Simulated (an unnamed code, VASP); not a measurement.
# BN: VASP beside the unnamed code

Wanted: the spread between two codes on one cell, functional and k mesh. Other levels of theory on this material are compared in a session of their own. Valence electrons are named where the data sets of a main pair hold unlike numbers.

Method: plane waves, with VASP 6.6.1 beside it; band structure at PBE and band structure at r2SCAN, in the unnamed code.

**1. Set-up**

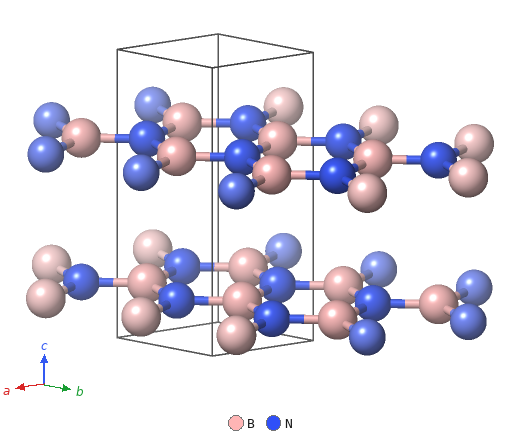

Start, viewed from a free direction; boron pink, nitrogen blue. 2×3×1 cells are drawn. Some periodic images of atoms are drawn too.

**2. VASP: band structure, PBE**

The same path points are solved in both programs, so levels can be compared one by one.

Lines of VASP's logs that name or quote its potential files are left out.

INCAR

```
SYSTEM = BN
PREC = Accurate
ENCUT = 520
EDIFF = 1E-06
NELM = 100
ISMEAR = 0
SIGMA = 0.02
LREAL = .FALSE.
ALGO = Normal
GGA = PE
NBANDS = 22
LORBIT = 11
LWAVE = .FALSE.
LCHARG = .FALSE.
KPAR = 8
```

POSCAR

```
BN
1.0
    2.5039900000      0.0000000000      0.0000000000
   -1.2519950000      2.1685189508      0.0000000000
    0.0000000000      0.0000000000      6.6612000000
B N
2 2
Direct
    0.3333333333      0.6666666667      0.2500000000
    0.6666666667      0.3333333333      0.7500000000
    0.3333333333      0.6666666667      0.7500000000
    0.6666666667      0.3333333333      0.2500000000
```

KPOINTS

```
Automatic mesh
0
Gamma
6 6 2
0 0 0
```

KPOINTS_OPT

```
Line mode
16
Line-mode
Reciprocal
  0.00000000   0.00000000   0.00000000 GAMMA
  0.50000000   0.00000000   0.00000000 M

  0.50000000   0.00000000   0.00000000 M
  0.33333333   0.33333333   0.00000000 K

  0.33333333   0.33333333   0.00000000 K
  0.00000000   0.00000000   0.00000000 GAMMA

  0.00000000   0.00000000   0.00000000 GAMMA
  0.00000000   0.00000000   0.50000000 A

  0.00000000   0.00000000   0.50000000 A
  0.50000000   0.00000000   0.50000000 L

  0.50000000   0.00000000   0.50000000 L
  0.33333333   0.33333333   0.50000000 H

  0.33333333   0.33333333   0.50000000 H
  0.00000000   0.00000000   0.50000000 A

  0.50000000   0.00000000   0.50000000 L
  0.50000000   0.00000000   0.00000000 M

  0.33333333   0.33333333   0.00000000 K
  0.33333333   0.33333333   0.50000000 H
```

PAW data sets: B and N (PBE family, release 64).

Run with:

```bash
$ mpirun -np 8 vasp_std
```

Numbers of over 12 decimals in the logs are rounded to 6 here.

The log of the run:

```text
[banner, memory and clock lines left out]
running    8 mpi-ranks, on    1 nodes
 distrk:  each k-point on    1 cores,    8 groups
 distr:  one band on    1 cores,    1 groups

 POSCAR found type information on POSCAR B N
 POSCAR found :  2 types and       4 ions
|                                                                             |
|           W    W    AA    RRRRR   N    N  II  N    N   GGGG   !!!           |
|           W    W   A  A   R    R  NN   N  II  NN   N  G    G  !!!           |
|           W    W  A    A  R    R  N N  N  II  N N  N  G       !!!           |
|           W WW W  AAAAAA  RRRRR   N  N N  II  N  N N  G  GGG   !            |
|           WW  WW  A    A  R   R   N   NN  II  N   NN  G    G                |
|           W    W  A    A  R    R  N    N  II  N    N   GGGG   !!!           |
|                                                                             |
|     For optimal performance we recommend to set                             |
|       NCORE = 2 up to number-of-cores-per-socket                            |
|     NCORE specifies how many cores store one orbital (NPAR=cpu/NCORE).      |
|     This setting can greatly improve the performance of VASP for DFT.       |
|     The default, NCORE=1 might be grossly inefficient on modern             |
|     multi-core architectures or massively parallel machines. Do your        |
|     Unfortunately you need to use the default for GW and RPA                |
|     calculations (for HF NCORE is supported but not extensively tested      |
|     yet).                                                                   |
|                                                                             |

 LDA part: xc-table for (Slater+PW92), standard interpolation
 POSCAR, INCAR and KPOINTS ok, starting setup
 FFT: planning ... GRIDC
 FFT: planning ... GRID_SOFT
 FFT: planning ... GRID
 WAVECAR not read
 entering main loop
       N       E                     dE             d eps       ncg     rms          rms(c)
DAV:   1     0.430856522491E+02    0.43086E+02   -0.75887E+03   616   0.674E+02
DAV:   2    -0.361634500283E+02   -0.79249E+02   -0.74032E+02   802   0.184E+02
DAV:   3    -0.387062449186E+02   -0.25428E+01   -0.25243E+01   776   0.292E+01
DAV:   4    -0.387179013086E+02   -0.11656E-01   -0.11656E-01   706   0.220E+00
DAV:   5    -0.387179641025E+02   -0.62794E-04   -0.62793E-04   760   0.140E-01    0.113E+01
DAV:   6    -0.355081841615E+02    0.32098E+01   -0.25956E+00   704   0.127E+01    0.505E+00
DAV:   7    -0.352234634558E+02    0.28472E+00   -0.49844E-01   726   0.441E+00    0.320E+00
DAV:   8    -0.351483180181E+02    0.75145E-01   -0.15613E-01   732   0.228E+00    0.409E-01
DAV:   9    -0.351460585735E+02    0.22594E-02   -0.67888E-03   692   0.628E-01    0.206E-01
DAV:  10    -0.351470483147E+02   -0.98974E-03   -0.12453E-03   666   0.205E-01    0.373E-02
DAV:  11    -0.351470867583E+02   -0.38444E-04   -0.47705E-05   762   0.502E-02    0.198E-02
DAV:  12    -0.351471138102E+02   -0.27052E-04   -0.30747E-05   646   0.286E-02    0.328E-03
DAV:  13    -0.351471142969E+02   -0.48668E-06   -0.39798E-07   678   0.377E-03
   1 F= -.35147114E+02 E0= -.35147114E+02  d E =-.476852E-12
 Start KPOINTS_OPT (optional k-point list driver)
k-point batch [1-14\144]
       N       E                     dE             ncg
DAV:   1     0.153612343022E+03   -0.41983E+04      616
DAV:   2    -0.990511482489E+03   -0.11441E+04      814
DAV:   3    -0.102949718220E+04   -0.38986E+02      768
DAV:   4    -0.102962860393E+04   -0.13142E+00      670
DAV:   5    -0.102962906784E+04   -0.46392E-03      764
DAV:   6    -0.102962907082E+04   -0.29746E-05      684
DAV:   7    -0.102962907084E+04   -0.22984E-07      646
[...]
k-point batch [141-144\144]
       N       E                     dE             ncg
DAV:   1     0.861037006215E+04   -0.35265E+04      176
DAV:   2     0.834330526406E+04   -0.26706E+03      214
DAV:   3     0.833541899225E+04   -0.78863E+01      224
DAV:   4     0.833538887425E+04   -0.30118E-01      188
DAV:   5     0.833538874965E+04   -0.12459E-03      208
DAV:   6     0.833538874892E+04   -0.72849E-06      204
```

Hardware: 8 MPI ranks of AMD EPYC 7R43 (Zen 3), shared host.

Parts of OUTCAR (step 2):

```text
ion  position               nearest neighbor table
   1  0.333  0.667  0.250-   4 1.45   4 1.45   4 1.45
   2  0.667  0.333  0.750-   3 1.45   3 1.45   3 1.45
   3  0.333  0.667  0.750-   2 1.45   2 1.45   2 1.45
   4  0.667  0.333  0.250-   1 1.45   1 1.45   1 1.45

  LATTYP: Found a hexagonal cell.
 ALAT       =     2.5039900000
 C/A-ratio  =     2.6602342661

 Subroutine GETGRP returns: Found 24 space group operations
 (whereof 12 operations were pure point group operations)

The static configuration has the point symmetry D_3d.
 The point group associated with its full space group is D_6h.

 Found     14 irreducible k-points:

   k-points           NKPTS =     14   k-points in BZ     NKDIM =     14   number of bands    NBANDS=     22

   dimension x,y,z NGX =    20 NGY =   20 NGZ =   50
   dimension x,y,z NGXF=    40 NGYF=   40 NGZF=  100

   ENCUT  =  520.0 eV  38.22 Ry    6.18 a.u.   4.66  4.66 12.39*2*pi/ulx,y,z

   NELECT =      16.0000    total number of electrons

 k-points in reciprocal lattice and weights: Automatic mesh
   0.00000000  0.00000000  0.00000000       0.014
   0.16666667  0.00000000  0.00000000       0.083
   0.33333333  0.00000000  0.00000000       0.083
   0.50000000  0.00000000  0.00000000       0.042
   0.16666667  0.16666667  0.00000000       0.083
   0.33333333  0.16666667  0.00000000       0.167
   0.33333333  0.33333333  0.00000000       0.028
   0.00000000  0.00000000  0.50000000       0.014
   0.16666667  0.00000000  0.50000000       0.083
[...]
0.33333333  0.16666667  0.50000000       0.167
   0.33333333  0.33333333  0.50000000       0.028

 average (electrostatic) potential at core
       1 -29.0109       2 -29.0109       3 -64.9120       4 -64.9120

 E-fermi :   2.3381

 k-point     1 :       0.0000    0.0000    0.0000
  band No.  band energies     occupation
    ...
      4      -1.8625      2.00000
      5       0.9224      2.00000
      6       0.9224      2.00000
      7       0.9584      2.00000
      8       0.9584      2.00000
      9       7.4906      0.00000
     10      12.5276      0.00000
     11      13.8056      0.00000
     12      13.8056      0.00000
     13      13.9262      0.00000
    ...

 k-point     2 :       0.1667    0.0000    0.0000
  band No.  band energies     occupation
    ...
      4      -1.2018      2.00000
      5      -1.0522      2.00000
      6      -1.0140      2.00000
      7       0.0282      2.00000
      8       0.0762      2.00000
      9       8.3897      0.00000
     10      12.0442      0.00000
     11      13.2445      0.00000
     12      13.3883      0.00000
     13      13.7539      0.00000
    ...

 k-point     3 :       0.3333    0.0000    0.0000
  band No.  band energies     occupation
    ...
      4      -4.5639      2.00000
      5      -1.3338      2.00000
      6      -1.2741      2.00000
      7      -1.1499      2.00000
      8       0.5507      2.00000
      9       9.1374      0.00000
     10       9.9409      0.00000
     11      10.4337      0.00000
     12      12.4962      0.00000
     13      13.7103      0.00000
    ...

  Total        0.8647834      0.8647834      0.6238508      0.0000000      0.0000000      0.0000000
  in kB       38.3062520     38.3062520     27.6339558      0.0000000      0.0000000      0.0000000
  external PRESSURE =      34.7488199 kB  Pullay stress =       0.0000000 kB

  energy-cutoff  :      520.00
  volume of cell :       36.17
      direct lattice vectors                 reciprocal lattice vectors
     2.503990000  0.000000000  0.000000000     0.399362617  0.230572115  0.000000000
    -1.251995000  2.168518951  0.000000000     0.000000000  0.461144229  0.000000000
     0.000000000  0.000000000  6.661200000     0.000000000  0.000000000  0.150123101

 POSITION                                       TOTAL-FORCE (eV/Angst)
 -----------------------------------------------------------------------------------
     -0.00000      1.44568      1.66530        -0.000000     -0.000000      0.000000
      1.25200      0.72284      4.99590         0.000000      0.000000      0.000000
     -0.00000      1.44568      4.99590        -0.000000     -0.000000      0.000000
      1.25200      0.72284      1.66530        -0.000000      0.000000      0.000000
 -----------------------------------------------------------------------------------
    total drift:                               -0.000000      0.000000      0.000000

  FREE ENERGIE OF THE ION-ELECTRON SYSTEM (eV)
  ---------------------------------------------------
  free  energy   TOTEN  =       -35.1471142969 eV

  energy  without entropy=      -35.1471142969  energy(sigma->0) =      -35.14711430

 total charge
# of ion       s       p       d       tot
------------------------------------------
    1        0.745   1.426   0.000   2.171
    2        0.745   1.426   0.000   2.171
    3        1.226   2.798   0.000   4.024
    4        1.226   2.798   0.000   4.024
--------------------------------------------------
tot          3.941   8.449   0.000  12.389

[... 3 further parts left out ...]
```

The run ends at a pressure of 3.47 GPa.

**3. The unnamed code: band structure, PBE**

The unnamed code runs on its default PAW (the set named soft_2) files.

The same cell, functional, mesh and smearing now go to the unnamed code, which takes its cutoff from its data sets.

input.yaml

```yaml
crystal:
  lattice:
    - [2.50399, 0.0, 0.0]
    - [-1.251995, 2.1685189508, 0.0]
    - [0.0, 0.0, 6.6612]
  atoms:
    - { symbol: B, position: [0.3333333333, 0.6666666667, 0.25] }
    - { symbol: B, position: [0.6666666667, 0.3333333333, 0.75] }
    - { symbol: "N", position: [0.3333333333, 0.6666666667, 0.75] }
    - { symbol: "N", position: [0.6666666667, 0.3333333333, 0.25] }
hamiltonian:
  xc: pbe
  pseudopotentials: { kind: paw }
kpoints:
  mp_grid: { grid: [6, 6, 2] }
  band_path:
    path:
      - [0.0, 0.0, 0.0]
      - [0.13333, 0.0, 0.0]
      - [0.3, 0.0, 0.0]
      - [0.46667, 0.0, 0.0]
      - [0.5, 0.0, 0.0]
      - [0.46667, 0.06667, 0.0]
      - [0.41111, 0.17778, 0.0]
      - [0.35556, 0.28889, 0.0]
      - [0.31111, 0.31111, 0.0]
      - [0.28889, 0.28889, 0.0]
      - [0.17778, 0.17778, 0.0]
      - [0.06667, 0.06667, 0.0]
      - [0.0, 0.0, 0.03333]
      - [0.0, 0.0, 0.2]
      - [0.0, 0.0, 0.36667]
      - [0.0, 0.0, 0.5]
      - [0.16667, 0.0, 0.5]
      - [0.3, 0.0, 0.5]
      - [0.46667, 0.0, 0.5]
      - [0.46667, 0.06667, 0.5]
      - [0.41111, 0.17778, 0.5]
      - [0.35556, 0.28889, 0.5]
      - [0.28889, 0.28889, 0.5]
      - [0.17778, 0.17778, 0.5]
      - [0.06667, 0.06667, 0.5]
      - [0.5, 0.0, 0.46667]
      - [0.5, 0.0, 0.3]
      - [0.5, 0.0, 0.13333]
      - [0.33333, 0.33333, 0.0]
      - [0.33333, 0.33333, 0.16667]
      - [0.33333, 0.33333, 0.33333]
      - [0.33333, 0.33333, 0.5]
    npoints: 1
scf:
  occupations: { method: gaussian, width: 0.02 }
  n_extra_bands: 8
output:
  forces: true
  stress: true
  eigenvalues: true
```

Run with:

```bash
$ dft run input.yaml --threads 2 --pin off --max-ram 4608MiB --backend cpu --events-out ev --progress --plain --runs-dir out
```

The log of the run:

```text
scf.n_extra_bands = 8 over 8 filled bands (N_el = 16.0): the run solves 16 bands
Engine: dft, aarch64-unknown-linux-gnu
Pseudopotentials: kind: paw
Pseudopotential: B, paw, valence charge 3, recommended cutoff 420 eV (normal), B.paw
Pseudopotential: N, paw, valence charge 5, recommended cutoff 420 eV (normal), N.paw
Functional definition: PBE
  parameter kappa = 0.804
  parameter beta = 0.066725
  exchange = pbe_x(kappa = kappa, mu = beta*pi^2/3)
  correlation = pbe_c(beta = beta)
Crystal: 4 atoms, lattice volume = 36.170 Å³
Basis set: ecut = 420 eV, 713 PW (Γ), exchange–correlation on 36×36×90 points (8 copies of the dense FFT grid, shifted against one another)
Bands: 16, of which v1, the nominal top of the filled ones, is band 8 counted from 1 (7 counted from 0)
Symmetry: 24 space group operations
Space group: P63/mmc (ITA 194), of the structure as read, at distance tolerance 3.3e-5 Å
k-points: 14 of 72
Non-local potential: B, projectors of the file, l = 0: 2, l = 1: 2, l = 2: 1
Non-local potential: N, projectors of the file, l = 0: 2, l = 1: 2, l = 2: 1
PAW form: soft (Blöchl's): semilocal exchange-correlation on the pseudo side does not see the compensation charge
PAW one-centre angular grid: B, 110 points (default); XC on 64 Gauss nodes
PAW one-centre angular grid: N, 110 points (default); XC on 64 Gauss nodes
Initial density: superposition of atomic densities (neutral atoms: chi_scale 0, normalization atom), corrected by the library's trained network
Initial wavefunctions: pseudopotential atomic-orbital guess
Functional: x = pbe(κ = 0.804, μ = 0.219515), c = pbe(β = 0.066725)
SCF iter   1: F=—  HF=-1084.806403 eV  |F-HF|=—  |Δ(HF+E_count)|=         —  Δρ=1.48e-3  dr2=2.02e-4  ethr=1.77e-3  ⟨swp⟩=6.0  Hψ=1170  notcnv=0
preconditioner: auto → none  [insulator: Δε(μ)=4.282 eV  Ē_g=18.663 eV  σ=0.020 eV  W_gap=1.00  n_scr=4 (ndim 8)  ℏωp=24.7 eV  f_vac=0.023  D(μ)=0.00/eV (n_scr^D=0)  ε∞_Penn≈2.8]
SCF iter   2: F=—  HF=-1084.807752 eV  |F-HF|=—  |Δ(HF+E_count)|=   1.35e-3  Δρ=7.60e-4  dr2=3.76e-5  ethr=1.26e-6  ⟨swp⟩=2.0  Hψ=509  notcnv=0  defer=29
SCF iter   3: F=—  HF=-1084.808060 eV  |F-HF|=—  |Δ(HF+E_count)|=   3.08e-4  Δρ=3.26e-4  dr2=8.23e-6  ethr=2.35e-7  ⟨swp⟩=2.1  Hψ=312  notcnv=0  defer=29
SCF iter   4: F=—  HF=-1084.808123 eV  |F-HF|=—  |Δ(HF+E_count)|=   6.38e-5  Δρ=2.49e-5  dr2=1.02e-7  ethr=5.14e-8  ⟨swp⟩=2.1  Hψ=307  notcnv=0  defer=29
iter 5 did not close the SCF: its close was put off for the readings that it lacked (scf_convergence_deferred on its scf_iter line)
SCF iter   5: F=-1084.808123 eV  HF=-1084.808123 eV  |F-HF|=3.17e-8  |Δ(HF+E_count)|=   1.20e-7  Δρ=8.80e-6  dr2=8.93e-9  ethr=6.35e-10  ⟨swp⟩=2.6  Hψ=302  notcnv=0  defer=29
SCF iter   6: F=-1084.808123 eV  HF=-1084.808123 eV  |F-HF|=2.59e-11  |Δ(HF+E_count)|=   3.53e-8  Δρ=8.79e-7  dr2=1.66e-10  ethr=5.58e-11  ⟨swp⟩=5.1  Hψ=849  notcnv=0
SCF 1 converged in 6 iterations: F = -1084.808123 eV  dr2 = 1.66e-10
  greatest PAW one-centre occupation: 0.797 electrons in one spin orbital (limit 2), on the N atom at site 3 (counted from 0), in its partial waves of l = 0
NSCF: frozen V_eff on 32 k-points
SCF converged after 6 iterations
Free energy (F): -1084.808123 eV
Harris-Foulkes:  -1084.808123 eV  (|F-HF|=2.59e-11)
Internal energy: -1084.808123 eV  (E = F + TS)
E sigma→0 (E₀):  -1084.808123 eV
Fermi energy:    6.856552 eV
--- Per-component energies (eV) ---
  E_band       = -38.470092
  E_kinetic    = 366.932443
  E_local      = -696.329792  (includes V_loc(G=0)·N_el)
  E_nonlocal   = 115.657003
  E_hartree    = 224.907925
  E_xc         = -184.451672
  E_vxc        = -228.845996  (∫ρ·V_xc dr)
  E_paw        = -413.649011  (= ΣΔE_a)
  E_vpaw       = -45.699899  (= ΣTr[D̂ρ^β])
  E_aug_tail   = 0.000204  (compensation charges beyond the density's cutoff)
  E_ewald      = -497.875223
  E_smearing   = -0.000000  (= −TS)
  E_closure    = -0.000000  (closes the sum)
  Σ components = -1084.808123   (vs F -1084.808123, Δ=0.00e0)
--- Forces (eV/Å), atoms counted from 1 ---
  atom   1  B      0.00000000    -0.00000000    -0.00000000
  atom   2  B      0.00000000     0.00000000     0.00000000
  atom   3  N      0.00000000    -0.00000000     0.00000000
  atom   4  N     -0.00000000     0.00000000    -0.00000000
  max |Σ_I F_I| component: 1.39e-16 eV/Å
--- Stress (GPa, compression-positive) ---
        3.520583      -0.000000      -0.000000
       -0.000000       3.520583       0.000000
       -0.000000       0.000000       2.899523
  P = ⅓ Tr σ = 3.3136 GPa (33.136 kbar)
--- Band table (eV; the first three rows and the last of 14) ---
  k-point 0: bands = [... 4 lower, 3.3841, 3.3841, 3.4189, 3.4189, 9.9564, 14.9925, 16.2902, 16.2902, ... 4 higher]
  k-point 1: bands = [... 4 lower, 3.4018, 3.4018, 3.4018, 3.4018, 12.3024, 12.3024, 16.3495, 16.3495, ... 4 higher]
  k-point 2: bands = [... 4 lower, 1.4094, 1.4475, 2.4891, 2.5366, 10.8559, 14.5103, 15.7186, 15.8539, ... 4 higher]
  k-point 13: bands = [... 4 lower, -2.4365, -2.4365, 4.7123, 4.7123, 9.3593, 9.3593, 16.7365, 16.7365, ... 4 higher]
```

Elapsed: 0.55 s, on 2 threads of Arm Neoverse V2, shared host; peak memory 0.31 GiB; 0.96 s of CPU time.

Reading the cycles: dr2 is the Hartree energy of the density residual (eV), the measure of convergence; HF is the Harris–Foulkes estimate of the energy, which meets the free energy F at convergence.

**4. Side by side**

Known differences besides the potentials themselves: the cutoff is 420 eV in the unnamed code and 520 eV in VASP; VASP leaves aspherical gradient terms in its spheres out (LASPH is not set), the unnamed code keeps them. Total energies have different zeros and are not compared.

Compared:

```tsv
quantity	unnamed code	VASP	difference
pressure (GPa)	3.31	3.47	-0.16
pressure without the unnamed code's Pulay correction (GPa)	2.73	3.47	-0.75
gap over the path points (eV)	4.249	4.235	+0.014
```

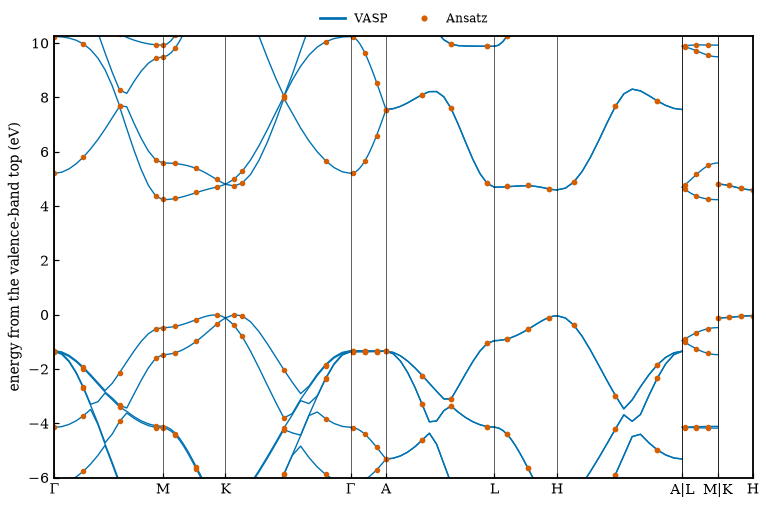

Bands from VASP (lines) and levels from the unnamed code (dots). Dots without a line are higher empty bands that the VASP plot leaves out.

Levels at points of the path, from each program's valence-band top (eV; 4 filled, then empty):

```tsv
k (reciprocal lattice)	unnamed code	VASP
0.000 0.000 0.000	-1.37 -1.37 -1.33 -1.33 5.20 10.24 11.54	-1.36 -1.36 -1.33 -1.33 5.21 10.24 11.52
0.133 0.000 0.000	-2.70 -2.67 -1.98 -1.94 5.80 9.97 11.14	-2.70 -2.67 -1.98 -1.93 5.80 9.97 11.13
0.300 0.000 0.000	-3.93 -3.40 -3.34 -2.13 7.67 7.70 8.28	-3.93 -3.39 -3.33 -2.14 7.67 7.70 8.28
0.467 0.000 0.000	-4.16 -4.10 -1.60 -0.53 4.38 5.71 9.44	-4.15 -4.09 -1.61 -0.53 4.37 5.70 9.44
0.500 0.000 0.000	-4.18 -4.12 -1.47 -0.48 4.25 5.60 9.50	-4.17 -4.11 -1.47 -0.48 4.24 5.59 9.50
0.467 0.067 0.000	-4.44 -4.38 -1.40 -0.43 4.29 5.57 9.83	-4.43 -4.37 -1.40 -0.43 4.28 5.56 9.83
0.411 0.178 0.000	-5.68 -5.61 -0.98 -0.18 4.51 5.39 11.37	-5.68 -5.60 -0.98 -0.18 4.49 5.38 11.38
0.356 0.289 0.000	-7.00 -6.96 -0.34 -0.01 4.72 4.98 10.91	-6.99 -6.96 -0.34 -0.01 4.71 4.97 10.90
0.311 0.311 0.000	-7.02 -7.00 -0.38 0.00 4.75 4.99 10.90	-7.02 -7.00 -0.38 0.00 4.74 4.98 10.89
0.289 0.289 0.000	-6.68 -6.65 -0.80 -0.04 4.86 5.29 11.26	-6.68 -6.64 -0.80 -0.04 4.84 5.28 11.25
```

Among the levels compared at these points, filled levels agree within 10 meV and empty ones within 19 meV. The unnamed code's pressure holds a Pulay correction of 0.59 GPa; VASP's holds none.

(Continued in part 2 of 2.)

[Lines on the potential files, build, host, timing and source positions are cut from VASP's logs without a mark.]

[Logs are printed without paths, hosts, clocks, repeated set-up lines and the standing remarks that a program may print on its own settings, such as how far it seeks lower states.]

[Hosts, paths, dates, database ids (printed as entryN), source tags and the programs' standing remarks are cut or masked in the printed files.]
